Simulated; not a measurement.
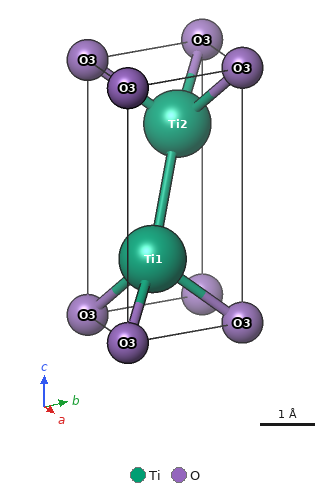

Figure 1. The structure (ball-and-stick view of the cell of the calculation, seen slightly off an axis; atoms are numbered from 1 in the order of the input).

**Run report: Ti$_{2}$O, single-point calculation**

The run: single-point calculation of Ti$_{2}$O (P-3m1, 3 atoms in the cell). Method and program: DFT, PBE, plane waves, PAW, spin-polarised.

The structure derives from an entry of the Crystallography Open Database. Figures and captions count atoms from 1; the log counts them from 0 in places.

**The input**
```yaml
crystal:
  lattice:
    - [2.9789705361, 0.0, 0.0]
    - [-1.489485268, 2.5798641614, 0.0]
    - [0.0, 0.0, 4.8053027754]
  atoms:
    - { symbol: Ti, position: [0.6666666667, 0.3333333333, 0.2661701759] }
    - { symbol: Ti, position: [0.3333333333, 0.6666666667, 0.7338298241] }
    - { symbol: O, position: [0.0, 0.0, 0.0] }
basis:
  ecutwfc: "14.7 Ry"
kpoints:
  mp_grid: { grid: [18, 18, 10] }
hamiltonian:
  xc: pbe
scf:
  occupations: { method: gaussian, width: 0.1 }
output:
  forces: true
  eigenvalues: true
  stress: true
magnetization:
  spin_polarized: true
```

Hardware: 1 thread of AMD EPYC (Zen 3), 32 GiB of memory available, shared host.

Launch command:
```bash
dft run input.yaml --threads 1 --pin off --max-ram 2560MiB --backend cpu --events-out ev --progress --plain --runs-dir out
```

**Log**
```
Warning: basis.ecutwfc = 200.00368890801178 eV is below the records' recommended 420 eV, and the density's cutoff is lower with it unless basis.ecutrho_ratio is high enough to keep the records' density cutoff: compare with a run at a higher cutoff
band count auto-derived: 21 (N_el = 30.0; filled up to band 15; 19 by the electrons, moments and atoms)
Engine: dft, x86_64-unknown-linux-gnu
Pseudopotentials: kind: paw
Pseudopotential: Ti, paw, valence charge 12, recommended cutoff 420 eV (normal), Ti.paw
Pseudopotential: O, paw, valence charge 6, recommended cutoff 420 eV (normal), O.paw
Functional definition: PBE
  parameter kappa = 0.804
  parameter beta = 0.06672455060314922
  exchange = pbe_x(kappa = kappa, mu = beta*pi^2/3)
  correlation = pbe_c(beta = beta)
Crystal: 3 atoms, lattice volume = 36.930 Å³
Basis set: ecut = 200.00368890801178 eV, 245 PW (Γ), exchange–correlation on 30×30×48 points (8 copies of the dense FFT grid, shifted against one another)
Bands: 21, of which v1, the nominal top of the filled ones, is band 15 counted from 1 (14 counted from 0)
Symmetry: 12 space group operations
Space group: P-3m1 (ITA 164), of the structure as read, at distance tolerance 3.3e-5 Å
k-points: 330 of 3240
Non-local potential: Ti, projectors of the file, l = 0: 3, l = 1: 2, l = 2: 3, l = 3: 1
Non-local potential: O, projectors of the file, l = 0: 2, l = 1: 2, l = 2: 1
PAW form: soft (Blöchl's): semilocal exchange-correlation on the pseudo side does not see the compensation charge
PAW one-centre angular grid: Ti, 590 points (default); XC on 64 Gauss nodes
PAW one-centre angular grid: O, 110 points (default); XC on 64 Gauss nodes
Initial density: superposition of atomic densities (chi_scale 0.1, normalization cell, long waves kept (reshape's long-wave potential 0.13 eV rms))
Initial wavefunctions: pseudopotential atomic-orbital guess
Functional: x = pbe(κ = 0.804, μ = 0.2195149727645171), c = pbe(β = 0.06672455060314922)
SCF iter   1: F=—  HF=-5559.991675 eV  |F-HF|=—  |Δ(HF+E_count)|=         —  Δρ=1.21e-1 (↑1.21e-1 ↓1.21e-1)  dr2=2.93e1  dr2_m=0.00e0  M=0.000 μB ∫|m|=0.000 μB  β_m=0.30  ethr=3.10e-3  ⟨swp⟩=4.0  Hψ=26667  notcnv=0
preconditioner: auto → Kerker (q_TF=auto, 2.635 Å⁻¹)  [metal: Δε(μ)=0.024 eV  Ē_g=7.501 eV  σ=0.100 eV  W_gap=0.14  n_scr=10 (ndim 8)  ℏωp=22.9 eV  f_vac=0.000  D(μ)=0.79/eV (n_scr^D=2)]
spin=Collinear: Kerker preconditioning applied to the charge; magnetization (m = ρ↑ − ρ↓) channel mixes plain (no charge-response kernel on spin).
SCF iter   2: F=—  HF=-5555.518723 eV  |F-HF|=—  |Δ(HF+E_count)|=    4.47e0  Δρ=5.76e-2 (↑5.76e-2 ↓5.76e-2)  dr2=8.46e0  dr2_m=0.00e0  M=0.000 μB ∫|m|=0.000 μB  β_m=0.42  ethr=3.10e-3  ⟨swp⟩=2.0  Hψ=13418  notcnv=0  defer=443
SCF iter   3: F=—  HF=-5553.765115 eV  |F-HF|=—  |Δ(HF+E_count)|=    1.75e0  Δρ=2.02e-2 (↑2.02e-2 ↓2.02e-2)  dr2=1.94e0  dr2_m=0.00e0  M=0.000 μB ∫|m|=0.000 μB  β_m=0.57  ethr=3.10e-3  ⟨swp⟩=2.5  Hψ=15173  notcnv=0  defer=465
SCF iter   4: F=—  HF=-5549.902824 eV  |F-HF|=—  |Δ(HF+E_count)|=    3.86e0  Δρ=9.96e-2 (↑9.96e-2 ↓7.21e-2)  dr2=6.07e-1  dr2_m=2.40e0  M=3.803 μB ∫|m|=3.803 μB  ethr=3.10e-3  ⟨swp⟩=2.0  Hψ=11806  notcnv=0  defer=465
Mixer restart at iter 4: flushing history
SCF iter   5: F=—  HF=-5552.388782 eV  |F-HF|=—  |Δ(HF+E_count)|=         —  Δρ=6.29e-2 (↑4.95e-2 ↓6.29e-2)  dr2=2.72e-1  dr2_m=1.05e0  M=1.238 μB ∫|m|=1.269 μB  β_m=0.57  ethr=2.02e-3  ⟨swp⟩=4.1  Hψ=31970  notcnv=0  defer=620
SCF iter   6: F=—  HF=-5552.908844 eV  |F-HF|=—  |Δ(HF+E_count)|=   5.20e-1  Δρ=4.13e-2 (↑3.98e-2 ↓4.13e-2)  dr2=1.77e-1  dr2_m=5.45e-1  M=0.522 μB ∫|m|=0.575 μB  β_m=0.65  ethr=9.08e-4  ⟨swp⟩=2.2  Hψ=21974  notcnv=0  defer=734
SCF iter   7: F=—  HF=-5553.263780 eV  |F-HF|=—  |Δ(HF+E_count)|=   3.55e-1  Δρ=6.18e-3 (↑6.18e-3 ↓4.38e-3)  dr2=3.67e-2  dr2_m=4.90e-3  M=-0.015 μB ∫|m|=0.030 μB  β_m=0.68  ethr=5.89e-4  ⟨swp⟩=2.6  Hψ=23411  notcnv=0  defer=799
Mixer restart at iter 7: flushing history
SCF iter   8: F=—  HF=-5553.261627 eV  |F-HF|=—  |Δ(HF+E_count)|=         —  Δρ=1.56e-3 (↑1.56e-3 ↓1.56e-3)  dr2=7.89e-3  dr2_m=0.00e0  M=0.000 μB ∫|m|=0.000 μB  β_m=0.68  ethr=1.22e-4  ⟨swp⟩=6.0  Hψ=21433  notcnv=0  defer=222
SCF iter   9: F=—  HF=-5553.260257 eV  |F-HF|=—  |Δ(HF+E_count)|=   1.37e-3  Δρ=8.32e-4 (↑8.32e-4 ↓8.32e-4)  dr2=3.54e-3  dr2_m=0.00e0  M=0.000 μB ∫|m|=0.000 μB  β_m=0.84  ethr=2.63e-5  ⟨swp⟩=1.0  Hψ=9570  notcnv=0  defer=235
SCF iter  10: F=—  HF=-5553.259358 eV  |F-HF|=—  |Δ(HF+E_count)|=   9.00e-4  Δρ=4.66e-4 (↑4.66e-4 ↓4.66e-4)  dr2=3.05e-4  dr2_m=0.00e0  M=0.000 μB ∫|m|=0.000 μB  β_m=0.76  ethr=1.18e-5  ⟨swp⟩=2.0  Hψ=8154  notcnv=0  defer=238
SCF iter  11: F=—  HF=-5553.259274 eV  |F-HF|=—  |Δ(HF+E_count)|=   8.34e-5  Δρ=7.46e-5 (↑7.46e-5 ↓7.46e-5)  dr2=9.92e-6  dr2_m=0.00e0  M=0.000 μB ∫|m|=0.000 μB  β_m=0.76  ethr=1.02e-6  ⟨swp⟩=2.0  Hψ=8789  notcnv=0  defer=238
SCF iter  12: F=—  HF=-5553.258593 eV  |F-HF|=—  |Δ(HF+E_count)|=   6.81e-4  Δρ=2.70e-5 (↑2.70e-5 ↓2.70e-5)  dr2=7.28e-7  dr2_m=0.00e0  M=0.000 μB ∫|m|=0.000 μB  β_m=0.88  ethr=3.31e-8  ⟨swp⟩=2.0  Hψ=8895  notcnv=0  defer=238
iter 13 met the thresholds in force, and the SCF goes on: an eigenvalue changes by 0.98 meV, over its tolerance of 0.50 meV (output.eigenvalues, Limitations)
SCF iter  13: F=-5553.258593 eV  HF=-5553.258593 eV  |F-HF|=6.37e-8  |Δ(HF+E_count)|=   8.16e-8  Δρ=9.46e-6 (↑9.46e-6 ↓9.46e-6)  dr2=9.73e-8  dr2_m=0.00e0  M=0.000 μB ∫|m|=0.000 μB  β_m=0.84  ethr=3.33e-10  ⟨swp⟩=5.1  Hψ=27406  notcnv=0
SCF iter  14: F=-5553.258593 eV  HF=-5553.258593 eV  |F-HF|=4.34e-9  |Δ(HF+E_count)|=   1.90e-8  Δρ=2.82e-6 (↑2.82e-6 ↓2.82e-6)  dr2=8.98e-9  dr2_m=0.00e0  M=0.000 μB ∫|m|=0.000 μB  ethr=3.24e-10  ⟨swp⟩=1.9  Hψ=18396  notcnv=0
SCF 1 converged in 14 iterations: F = -5553.258593 eV  dr2 = 8.98e-9
  greatest PAW one-centre occupation: 1.091 electrons in one spin orbital (limit 2), on the Ti atom at site 1 (counted from 0), in its partial waves of l = 1
```

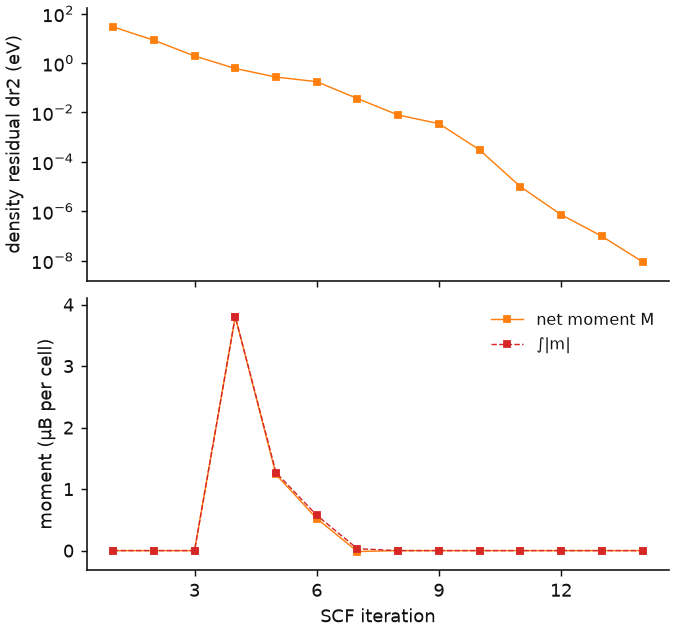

Figure 2. Convergence of the self-consistent field: density residual dr2 and magnetic moment against the SCF iteration. The residual falls at every step. The net moment starts and ends at 0.0 μB per cell, with excursions between 0.0 and 3.8 on the way, and ∫|m| falls to zero.

```
SCF converged after 14 iterations
an eigenvalue changed by more than its tolerance at an iteration that met the thresholds in force, so the SCF went on 1 time: the last check found none over its tolerance
Magnetization: 0.0000 μB (15.0000 up, 15.0000 down)
Absolute magnetization: 0.0000 μB (∫|ρ↑−ρ↓|)
Spin contamination: 0.0000 ħ² per cell (⟨S²⟩ above its minimum at these occupations)
Per-site moments (μB) at R_I (Å): [(0.0, 0.8841369381378477), (0.0, 0.8841369381378477), (0.0, 0.8841369381378477)]
Free energy (F): -5553.258593 eV
Harris-Foulkes:  -5553.258593 eV  (|F-HF|=4.34e-9)
Internal energy: -5553.253181 eV  (E = F + TS)
E sigma→0 (E₀):  -5553.255887 eV
Entropy (-TS):   -0.005412 eV (-1.804 meV/atom)
Fermi energy:    15.081517 eV
--- Per-component energies (eV) ---
  E_band       = -288.270992
  E_kinetic    = 754.643347
  E_local      = -1752.128819  (includes V_loc(G=0)·N_el)
  E_nonlocal   = 42.898481
  E_hartree    = 700.414202
  E_xc         = -279.452886
  E_vxc        = -352.153746  (∫ρ·V_xc dr)
  E_paw        = -2246.831050  (= ΣΔE_a)
  E_vpaw       = -382.380547  (= ΣTr[D̂ρ^β])
  E_aug_tail   = 0.025020  (compensation charges beyond the density's cutoff)
  E_ewald      = -2772.821476
  E_smearing   = -0.005412  (= −TS)
  E_closure    = 0.000000  (closes the sum)
  Σ components = -5553.258593   (vs F -5553.258593, Δ=0.00e0)
--- Forces (eV/Å), atoms counted from 1 ---
  atom   1  Ti    -0.00000000     0.00000000    -1.84329953
  atom   2  Ti     0.00000000    -0.00000000     1.84329953
  atom   3  O      0.00000000    -0.00000000     0.00000000
  max |Σ_I F_I| component: 2.22e-16 eV/Å
--- Stress (GPa, compression-positive) ---
       -2.389892      -0.000000      -0.000000
        0.000000      -2.389892      -0.000000
       -0.000000      -0.000000      -1.042330
  P = ⅓ Tr σ = -1.9407 GPa (-19.407 kbar)
--- Band table (eV; the first three rows and the last of 660) ---
  k-point 0 ↑: bands = ["-43.8060", "-43.7027", "-19.8394", "-19.2082", "-19.2072", "-19.2072", "-19.0267", "-19.0267", "-7.1000", "7.3839", "9.1399", "9.1399", "11.2552", "14.8256", "15.1247", "15.7705", "15.7705", "16.0609", "16.0609", "16.2272", "16.2272"]
  k-point 1 ↑: bands = ["-43.8038", "-43.7049", "-19.8191", "-19.2184", "-19.2025", "-19.2025", "-19.0248", "-19.0248", "-7.0953", "7.3425", "9.1354", "9.1354", "11.3818", "14.6366", "15.3210", "15.7311", "15.7311", "16.0164", "16.0164", "16.3970", "16.3970"]
  k-point 2 ↑: bands = ["-43.7969", "-43.7097", "-19.6464", "-19.1879", "-19.1427", "-19.1427", "-18.9966", "-18.9966", "-7.0642", "7.3178", "9.1732", "9.1732", "11.7507", "14.4203", "15.6260", "15.6260", "15.7071", "16.2883", "16.2883", "16.7461", "16.7461"]
  k-point 329 ↓: bands = ["-43.6858", "-43.6858", "-19.4148", "-19.4148", "-19.3941", "-19.2898", "-19.1069", "-19.1069", "-6.6102", "7.7573", "7.7573", "8.4172", "14.0543", "14.6157", "14.6157", "16.4539", "16.4539", "16.5797", "18.1537", "18.1537", "18.2756"]
```

**Results in brief**

| quantity | value |
| --- | --- |
| outcome | converged |
| space group (tolerance 0.01 Å) | P-3m1 (164) |
| electrons treated | 30 |
| free energy | −5553.2586 eV |
| Fermi energy | 15.082 eV |
| gap on the k-point mesh | none (metallic) |
| net moment of the cell | 0.00 μB |
| integrated absolute moment | 0.00 μB |
| pressure | −1.94 GPa |
| largest force (length of the vector) | 1.843 eV/Å |
| wall time | 11 s |
| peak memory | 0.5 GiB |

**Notes**

Settings chosen away from the usual ones: magnetization set to {"spin_polarized": true}; basis.ecutwfc set to 14.7 Ry (from 420). These settings are looser than, or depart from, a standard set-up, so the numbers are not reference values for this system. Warnings of the run: the cutoff is below the recommended one; spin is on but no starting moments are given.
